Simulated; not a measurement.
**A series of single points on GaP**

System: GaP (R3m, 2 atoms in the cell).
Method: DFT, LDA, PAW with the program's default frozen-core files, scalar-relativistic, no spin polarisation.

The 6 runs differ only in the geometry, by a strain of the cell at fixed fractional positions. Against run 4, the strain is εxx = −0.01 η, εxy = η, εxz = η, εyy = −0.01 η, εyz = η and εzz = −0.01 η. The structure derives from an entry of the Crystallography Open Database.

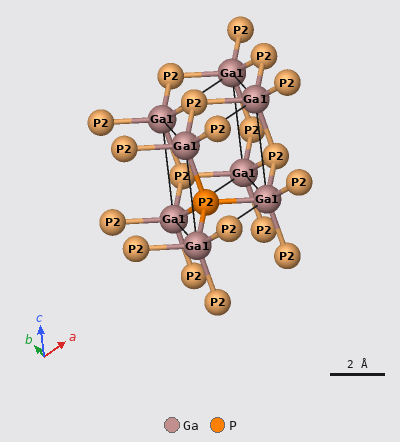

Figure 1. The structure of run 4 (ball-and-stick view of the reduced cell, seen slightly off an axis; neighbours outside the cell are drawn fainter; atoms are numbered from 1 in the order of the input).

## Input of run 4
```yaml
crystal:
  lattice:
    - [0.0272525, 2.73887625, 2.73887625]
    - [2.73887625, 0.0272525, 2.73887625]
    - [2.73887625, 2.73887625, 0.0272525]
  atoms:
    - { symbol: Ga, position: [0.0, 0.0, 0.0] }
    - { symbol: P, position: [0.75, 0.75, 0.75] }
kpoints:
  mp_grid: { grid: [10, 10, 10] }
scf:
  occupations: { method: fermi_dirac, width: 0.05 }
hamiltonian:
  xc: lda
  pseudopotentials: { kind: paw }
output:
  forces: true
  stress: true
  eigenvalues: true
  efg: { contact_densities: true }
```

Command:
```bash
dft run input.yaml --threads 1 --pin off --max-ram 3072MiB --backend cpu --events-out ev --progress --plain --runs-dir out
```

Lattice vectors (Å) and fractional positions of run 4:
```
   0.027252    2.738876    2.738876
   2.738876    0.027252    2.738876
   2.738876    2.738876    0.027252
Ga  0.000000  0.000000  0.000000
P   0.750000  0.750000  0.750000
```

Run 5 differs from it as follows:
```diff
-    - [0.0272525, 2.73887625, 2.73887625]
-    - [2.73887625, 0.0272525, 2.73887625]
-    - [2.73887625, 2.73887625, 0.0272525]
+    - [0.054505, 2.7525025, 2.7525025]
+    - [2.7525025, 0.054505, 2.7525025]
+    - [2.7525025, 2.7525025, 0.054505]
```

## Results, with one run withheld

| run | strain parameter η (%) | free energy per atom, from the lowest run given (meV) | pressure (GPa) |
| --- | --- | --- | --- |
| 1 | −1.9901 | 13.83 | −2.41 |
| 2 | −1.4926 | 5.13 | −2.60 |
| 3 | −0.9951 | 0.06 | −2.71 |
| 4 | 0.0000 | 0.00 | −2.71 |
| 5 | 0.4975 | ? | ? |
| 6 | 0.9951 | 12.22 | −2.43 |

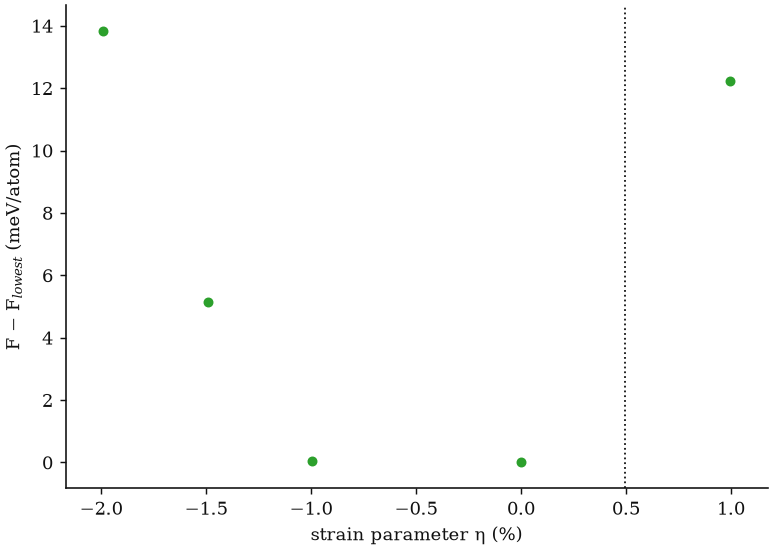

Figure 2. Free energy per atom of the runs given; the dotted line marks run 5.

What should run 5 give?

A cubic polynomial in the coordinate, fitted to the 5 runs given, misses them by at most 0.01 meV per atom. With x = η + 0.6965, it reads F = −1.3362 − 2.6327 x + 6.7091 x² − 0.24561 x³ (meV per atom). At run 5 it gives 4.67 meV per atom, and the run itself gives 4.66. The fit has its minimum at η = −0.4981 %.

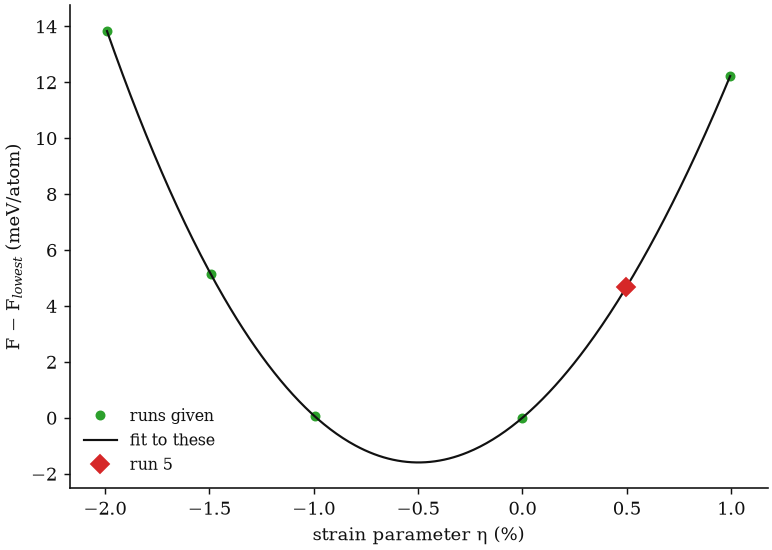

Figure 3. The fit and the withheld run.

## Output, shortened to warnings, some set-up lines, iterations and results (run 5)
```
Basis set: ecut = 420 eV, 779 PW (Γ)
Symmetry: 6 space group operations
k-points: 116 of 1000 (time reversal used)
Initial density: superposition of atomic densities (neutral atoms: chi_scale 0, normalization atom), corrected by the library's trained network
[...]
SCF iter   1: F=—  HF=-4433.750189 eV  |F-HF|=—  |Δ(HF+E_count)|=         —  Δρ=6.41e-3  dr2=1.71e-2  ethr=1.77e-3  ⟨swp⟩=6.3  Hψ=10039  notcnv=0
SCF iter   2: F=—  HF=-4433.744415 eV  |F-HF|=—  |Δ(HF+E_count)|=   5.77e-3  Δρ=3.05e-3  dr2=1.68e-3  ethr=9.50e-5  ⟨swp⟩=2.2  Hψ=3142  notcnv=0
SCF iter   3: F=—  HF=-4433.743984 eV  |F-HF|=—  |Δ(HF+E_count)|=   4.31e-4  Δρ=9.92e-4  dr2=2.98e-4  ethr=9.35e-6  ⟨swp⟩=2.0  Hψ=2730  notcnv=0
SCF iter   4: F=—  HF=-4433.743883 eV  |F-HF|=—  |Δ(HF+E_count)|=   1.01e-4  Δρ=3.72e-4  dr2=2.53e-5  ethr=1.65e-6  ⟨swp⟩=2.0  Hψ=2534  notcnv=0
SCF iter   5: F=—  HF=-4433.743881 eV  |F-HF|=—  |Δ(HF+E_count)|=   1.63e-6  Δρ=2.07e-5  dr2=1.05e-7  ethr=1.40e-7  ⟨swp⟩=2.9  Hψ=2575  notcnv=0
SCF iter   6: F=-4433.743881 eV  HF=-4433.743881 eV  |F-HF|=5.46e-9  |Δ(HF+E_count)|=   1.32e-8  Δρ=4.45e-6  dr2=6.86e-9  ethr=5.56e-10  ⟨swp⟩=6.9  Hψ=7741  notcnv=0
SCF 1 converged in 6 iterations: F = -4433.743881 eV  dr2 = 6.86e-9
SCF converged after 6 iterations
Free energy (F): -4433.743881 eV
Harris-Foulkes:  -4433.743881 eV  (|F-HF|=5.46e-9)
Internal energy: -4433.743881 eV  (E = F + TS)
E sigma→0 (E₀):  -4433.743881 eV
Entropy (-TS):   -0.000000 eV (-0.000 meV/atom)
Fermi energy:    7.535365 eV
--- Per-component energies (eV) ---
  E_band       = -64.418088
  E_kinetic    = 186.659421
  E_local      = -2206.193364  (includes V_loc(G=0)·N_el)
  E_nonlocal   = 461.992462
  E_hartree    = 1017.523423
  E_xc         = -130.112008
  E_vxc        = -119.649125  (∫ρ·V_xc dr)
  E_paw        = -2452.940694  (= ΣΔE_a)
  E_vpaw       = -422.277473  (= ΣTr[D̂ρ^β])
  E_aug_tail   = -0.000118  (compensation charges beyond the density's cutoff)
  E_ewald      = -1312.518835
  E_core_change = 1.845831  (= ΣΔE_core)
  E_smearing   = -0.000000  (= −TS)
  E_closure    = 0.000000  (closes the sum)
  Σ components = -4433.743881   (vs F -4433.743881, Δ=0.00e0)
--- Forces (eV/Å), atoms counted from 1 ---
  atom   1  Ga    -0.11805006    -0.11805006    -0.11805006
  atom   2  P      0.11805003     0.11805003     0.11805003
  max |Σ_I F_I| component: 3.08e-8 eV/Å
--- Stress (GPa, compression-positive) ---
       -2.603915      -1.661416      -1.661416
       -1.661416      -2.603915      -1.661416
       -1.661416      -1.661416      -2.603915
  P = ⅓ Tr σ = -2.6039 GPa (-26.039 kbar)
--- PAW observables at the nuclei: V_zz in 10²¹ V/m², potentials from the cell's mean, atoms counted from 1 ---
  atom   1  Ga V_zz =    +1.785906   η = 0.0000   by run symmetry: allowed
            electrostatic potential = -4130.174197 V   contact ρ = 186466.650069 e/Å³
  atom   2  P  V_zz =    +0.742575   η = 0.0000   by run symmetry: allowed
            electrostatic potential = -1494.682627 V   contact ρ = 15879.754376 e/Å³
```

Timing: 6 timed runs behind this (inputs of 2 atoms) took 5.5 to 8.8 s of wall time each (median 5.7 s), on one thread of Intel Xeon Platinum 8375C (Ice Lake). The hosts were shared with other jobs. The program was a development build.
